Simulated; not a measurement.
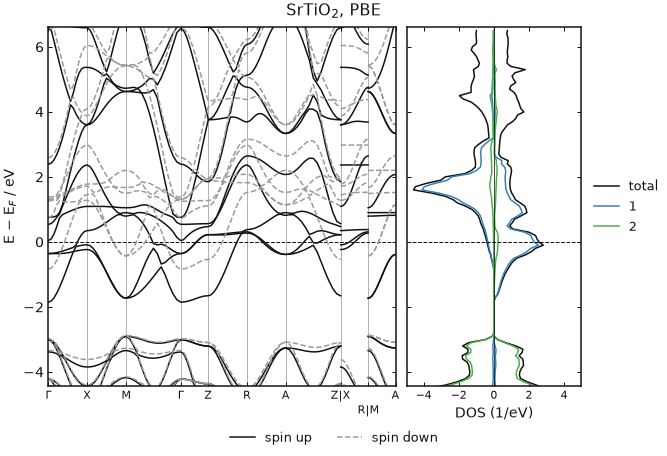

Band structure and density of states. Energies are counted from the Fermi level. The partial curves are projected on Löwdin-orthogonalised atomic shells; they sum to less than the total at higher energies, where shells without a projector contribute. Spin-down states are drawn negative.

The material is SrTiO₂, space group P4/mmm (No. 123), 4 atoms in the cell; a = 3.40 Å, b = 3.40 Å, c = 4.81 Å, α = 90.00°, β = 90.00°, γ = 90.00°.

Method: DFT PBE, scalar-relativistic, plane waves, PAW, spin-polarised, 14×14×10 k mesh, 420 eV cutoff, Gaussian smearing of 0.1 eV.

Q: Assign each number in the legend. The candidates: O 2p, Ti 3d.

A: 1 is Ti 3d; 2 is O 2p.

Q: Is there a gap at the Fermi level?

A: A metal: 3 spin-up and 2 spin-down bands cross the Fermi level along this path.

The structure is an invented one, so it need not be a known or stable phase.

The run behind this (4 atoms in its input, 3 SCF iterations) needed 76 s of wall time on one thread of Intel Xeon Platinum 8488C (Sapphire Rapids), with a peak memory of 0.74 GiB. The host was shared, so the time is rough. The program was a development build.
